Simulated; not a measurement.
**Single-point calculation of C2H5InS**

System: C2H5InS.
Method: RKS revPBE-d4/def2-mTZVPP.

The geometry comes from this level: PBE0-D4/def2-TZVP.

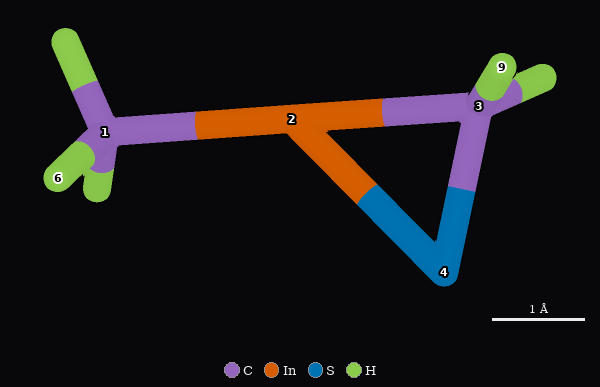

Figure 1. The structure (stick view, seen at a tilt; atoms are numbered from 1 in the order of the input). Sticks mark near contacts. Bond lengths as drawn: C–H 1.09 Å, C–In 2.10 to 2.11 Å, C–S 1.86 Å and In–S 2.41 Å.

**Input**
```yaml
crystal:
  periodic: [false, false, false]
  atoms:
    - {symbol: C, position_ang: [-0.767612, 1.884394, 0.235228]}
    - {symbol: In, position_ang: [0.117683, -0.001571, -0.091049]}
    - {symbol: C, position_ang: [0.994525, -1.883700, -0.412274]}
    - {symbol: S, position_ang: [-0.416538, -2.200401, 0.749582]}
    - {symbol: H, position_ang: [-1.808787, 1.833404, -0.083091]}
    - {symbol: H, position_ang: [-0.732593, 2.099019, 1.303249]}
    - {symbol: H, position_ang: [-0.246541, 2.662314, -0.318342]}
    - {symbol: H, position_ang: [0.881245, -2.332245, -1.394952]}
    - {symbol: H, position_ang: [1.978617, -2.061215, 0.011658]}
basis:
  gaussian: {orbitals: def2-mTZVPP}
hamiltonian: {xc: {name: revPBE}, dispersion: d4}
```

Machine: 4 threads of Intel Xeon, 15 GiB of memory available, shared host.

Launched with:
```bash
dft run in.yaml --threads 4 --pin off --events-out ev --progress --plain --max-ram 10444MiB
```

**Log**
```
Functional definition: revPBE
  name "revPBE"
  cite "Zhang & Yang, Phys. Rev. Lett. 80, 890 (1998) doi:10.1103/PhysRevLett.80.890"
  cite "Perdew, Burke & Ernzerhof, Phys. Rev. Lett. 77, 3865 (1996) doi:10.1103/PhysRevLett.77.3865"
  parameter kappa = 1.245
  parameter beta = 0.06672455060314922
  exchange = pbe_x(kappa = kappa, mu = beta*pi^2/3)
  correlation = pbe_c(beta = beta)
1270 factors; their error is unknown
mean field evaluation 1: about -18146.9896 eV, gradient 8.3e1 eV
mean field evaluation 2: about -18102.1369 eV, gradient 1.3e2 eV
mean field evaluation 4: about -18163.0638 eV, gradient 1.8e1 eV
mean field evaluation 8: about -18163.9629 eV, gradient 1.1e-1 eV
mean field evaluation 16: about -18163.9382 eV, gradient 1.1e-4 eV
mean field -18163.93818919 eV, -667.5124164933 hartree, gradient 2.9e-5 eV, S^2 0.000000; 0 other end points of the search recorded, 0 dependent functions left out
reference -18163.93825835 eV, -667.5124190349 hartree; 27, 27 occupied and 99, 99 virtual orbitals, 1270 factors
Total energy: -18164.43999626 eV, -667.5308575630 hartree
```

**Key numbers**

```tsv
quantity	value
outcome	converged
total energy	−18164.4400 eV
mean-field energy	−18163.9383 eV
dispersion energy	−0.5017 eV
SCF solution under orbital rotations	stable
wall time	0.65 s (CPU time 2.1 s)
peak memory	0.41 GiB
```
